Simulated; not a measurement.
## Electronic structure of ErBi in real space

Input file:

```
crystal:
  lattice:
    - [0.0, 3.0511975784, 3.0511975784]
    - [3.0511975784, 0.0, 3.0511975784]
    - [3.0511975784, 3.0511975784, 0.0]
  atoms:
    - { symbol: Bi, position: [0.0, 0.0, 0.0] }
    - { symbol: Er, position: [0.5, 0.5, 0.5], spin: 3.0 }
hamiltonian:
  xc: pbesol
  pseudopotentials: { kind: paw }
magnetization:
  spin_polarized: true
kpoints:
  mp_grid: { grid: [8, 8, 8] }
scf:
  occupations: { method: fermi_dirac, width: 0.05 }
output:
  forces: true
  stress: true
  eigenvalues: true
  write_density: true
  write_potential: true
  elf: true
  volumetric_format: npy
```

Command:

```sh
dft run input.yaml --threads 2 --pin off --max-ram 5120MiB --backend cpu --events-out ev --progress --plain --runs-dir out
```

Below, planes, directions and counts refer to the conventional cell (a = 6.10 Å, b = 6.10 Å, c = 6.10 Å, α = 90.00°, β = 90.00°, γ = 90.00°).

Space group Fm-3m; computed pressure about 5 GPa in this cell; the SCF solution may not be the lowest one; no Hubbard U on the f states and no spin–orbit coupling; the program warned that a lower state may break the symmetry and an open shell was started evenly filled; spin-polarised.

Method: Kohn-Sham DFT of a periodic cell, PBEsol, built-in PAW.

The density is the valence pseudo-density of a PAW calculation; it isn't the true density close to the nuclei.

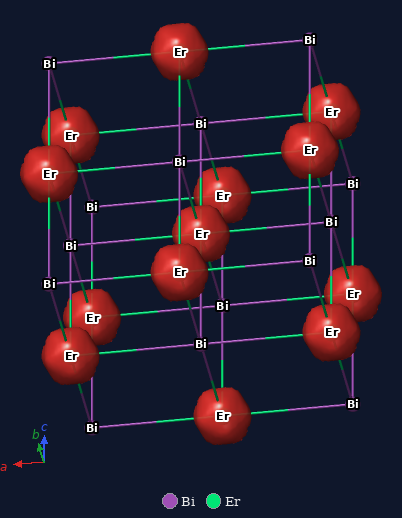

Figure 1. Isosurfaces of the magnetisation density (up minus down) at +0.5 (red) and −0.5 e/Å³ (blue), seen at an oblique angle. Sticks mark near contacts.

Where is the spin, and how is it ordered?

The spin density sits on Er: +2.6 μB (×4) in one cell of 8 atoms: parallel moments, as they must be, since the calculation's own cell holds one magnetic site. The cell of the calculation (2 atoms) carries 2.6 μB of net spin moment. Only one sign reaches the isovalue.

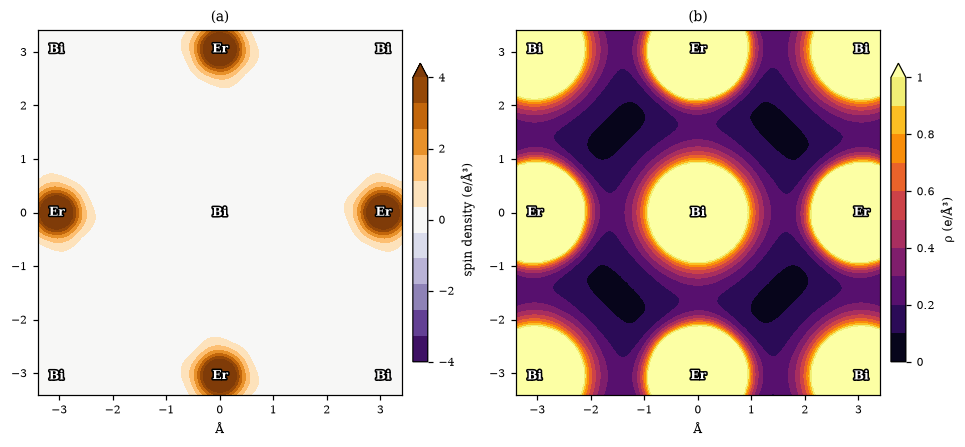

Figure 2. (a) spin density (up minus down); (b) valence pseudo-density on the (100) plane of the conventional cell.

Interpret the plot.

- The section cuts through Bi and Er sites.
- Er–Bi (3.05 Å): ρ at the midpoint is about 0.24 e/Å³.
- Between the atoms the lowest density in this plane is 0.08 e/Å³.

The PBEsol single point behind this (2 atoms in its input) took 31 s on 2 threads of AMD EPYC 7R43 (Zen 3), with a peak memory of 0.51 GiB. The host was shared with other jobs. The program was a development build.
